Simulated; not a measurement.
## Run report: Cd⁷⁺, atomic calculation

- system: the Cd⁷⁺ ion in the configuration [Ar] 3d10 4s2 4p5 4d6 (high spin).
- method: scalar-relativistic Kohn-Sham, LDA (Slater exchange, Perdew-Wang correlation), spin-polarised, spherical densities, finite nucleus (the in-house radial solver)

**The input**
```
Z 48
configuration [Ar] 3d10 4s2 4p5 4d6
relativity scalar-relativistic
functional lda,pw
spin polarised
nucleus finite rms 4.6087 fm
c 137.035999084
```

Energies in input and log are in hartree, lengths in bohr (the nuclear radius in fm).

**The program's output**
```
1s      1   1.0000        -978.20625520
2s      1   1.0000        -149.20735960
2p      1   3.0000        -134.44999500
3s      1   1.0000         -31.47579949
3p      1   3.0000         -26.63512144
3d      1   5.0000         -19.04362825
4s      1   1.0000          -8.22408347
4p      1   3.0000          -6.73078126
4d      1   5.0000          -4.49461742
1s      2   1.0000        -978.19409295
2s      2   1.0000        -149.15794430
2p      2   3.0000        -134.40649822
3s      2   1.0000         -31.43433115
3p      2   3.0000         -26.59012705
3d      2   5.0000         -18.98881976
4s      2   1.0000          -8.02821132
4p      2   2.0000          -6.53577849
4d      2   1.0000          -4.31005026
Etot -5573.146749875678
Ekin 5798.335734113374
Encl -13296.536311751097
Eh 2070.1175615439834
Exc -145.06373378193905
err 1.2968473313790294e-09
it 14
```

**Orbitals**

| orbital | occupation | energy (eV) | ⟨r⟩ (bohr) | outer maximum (bohr) |
| --- | --- | --- | --- | --- |
| 1s up | 1 | −26618.3 | 0.03043 | 0.0197 |
| 1s down | 1 | −26618.0 | 0.03043 | 0.0197 |
| 2s up | 1 | −4060.1 | 0.1318 | 0.111 |
| 2s down | 1 | −4058.8 | 0.1318 | 0.111 |
| 2p up | 3 | −3658.6 | 0.1149 | 0.0890 |
| 2p down | 3 | −3657.4 | 0.1149 | 0.0890 |
| 3s up | 1 | −856.500 | 0.3587 | 0.324 |
| 3s down | 1 | −855.372 | 0.3585 | 0.324 |
| 3p up | 3 | −724.779 | 0.3571 | 0.317 |
| 3p down | 3 | −723.554 | 0.3569 | 0.317 |
| 3d up | 5 | −518.204 | 0.3342 | 0.265 |
| 3d down | 5 | −516.712 | 0.3339 | 0.265 |
| 4s up | 1 | −223.789 | 0.8509 | 0.785 |
| 4s down | 1 | −218.459 | 0.8509 | 0.783 |
| 4p up | 3 | −183.154 | 0.9087 | 0.827 |
| 4p down | 2 | −177.848 | 0.9104 | 0.826 |
| 4d up | 5 | −122.305 | 1.040 | 0.912 |
| 4d down | 1 | −117.282 | 1.049 | 0.913 |

**Slater integrals of the outer shells (hartree)**

```
 integral   value
F0(4d,4d)  0.8653
F2(4d,4d)  0.4443
F4(4d,4d)  0.2970
F0(4d,4p)  0.9201
F2(4d,4p)  0.4720
G1(4d,4p)  0.5999
G3(4d,4p)  0.3734
F0(4d,4s)  0.9449
```

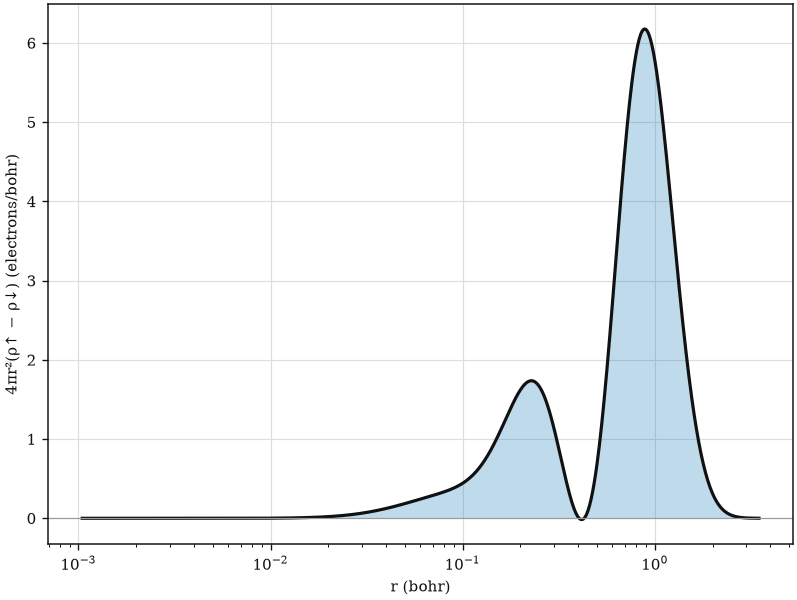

*The radial spin density.*

The curve integrates to 5 unpaired electrons, held by 4p (+1) and 4d (+4). Its largest value, 6.18 electrons/bohr, lies near r = 0.88 bohr. Regions of the opposite sign are negligible.

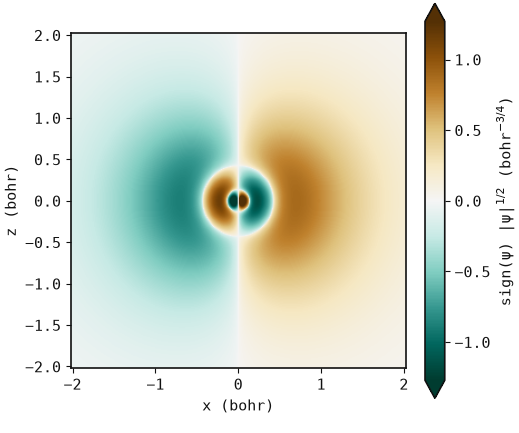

*The 4p(x) orbital of up spin. In the xz plane through the nucleus, the colour gives the signed square root of ψ. The radial function comes from the spherical calculation and is multiplied by a real spherical harmonic; the overall sign is chosen so that the largest lobe of P(r) is positive; at the scalar-relativistic level it is the large component.*

It has the nodal plane yz and 2 radial nodes, at r = 0.136 and 0.429 bohr. The outermost maximum of P² lies at 0.827 bohr, ⟨r⟩ = 0.909 bohr, 90 % of the charge lies within 1.32 bohr, and the eigenvalue is −183.2 eV, with 3 electrons in the shell for this spin.

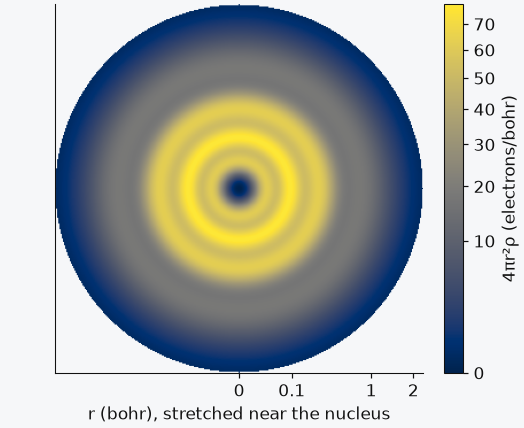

*The radial density 4πr²ρ as a disc about the nucleus, with the radius drawn as r to the power 0.4.*

There are 4 maxima, at r = 0.0213, 0.0945, 0.281 and 0.794 bohr, parted by minima at 0.0421, 0.184 and 0.634 bohr, inside which lie 2.0, 11.2 and 29.2 electrons. The outermost maximum rises little above the minimum before it.

**Key numbers**

| quantity | value |
| --- | --- |
| outcome | converged |
| total energy | −5573.1467 hartree |
| kinetic energy | 5798.3357 hartree |
| electron–nucleus energy | −13296.5363 hartree |
| Hartree energy | 2070.1176 hartree |
| exchange–correlation energy | −145.063734 hartree |
| radius at density 0.001 e/bohr³ | 2.48 bohr |
| SCF iterations | 14 |
| hardware | 1 CPU thread, shared host |

Cost: the run behind this needed 0.16 s of wall time on one thread (processor not recorded).
